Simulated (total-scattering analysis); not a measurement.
# Liquid CsI: where atoms sit, and which

600 atoms of liquid CsI at 1400 K were simulated by classical molecular dynamics, Lennard-Jones and Coulomb ion parameters for SPC/E (Joung and Cheatham, J. Phys. Chem. B 112, 9020 (2008)), full charges. The density is 2.40 g/cm³. All curves are averages over 8.4 ps. How it was made: 600 atoms placed at random at 3.48 g/cm³, melted at 1800 K for 8 ps, cooled at 100 K/ps. Whether it lies above its melting point isn't tested.

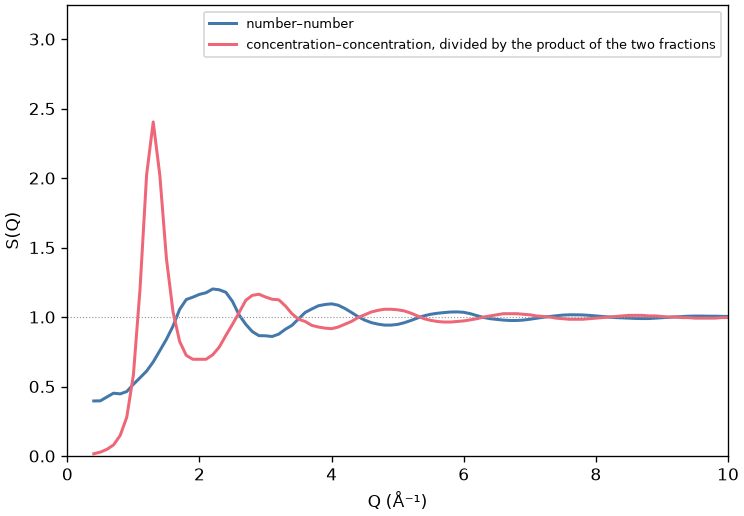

The number–number function only asks where atoms sit, not which kind they are. It is highest at 2.23 Å⁻¹. The concentration function asks how Cs and I are spread over those places. Its peak of 2.4 at 1.30 Å⁻¹ means that they alternate, in waves of 2π/1.30 = 4.8 Å (like atoms, both kinds taken together, are mostly 5.7 Å apart). In a random mix it would be 1 at every Q.

The run (LAMMPS, dynamics of 14141 steps in all, CsI, 600 atoms) took 29 s on 1 thread of Intel Xeon Platinum 8488C (Sapphire Rapids), shared host.
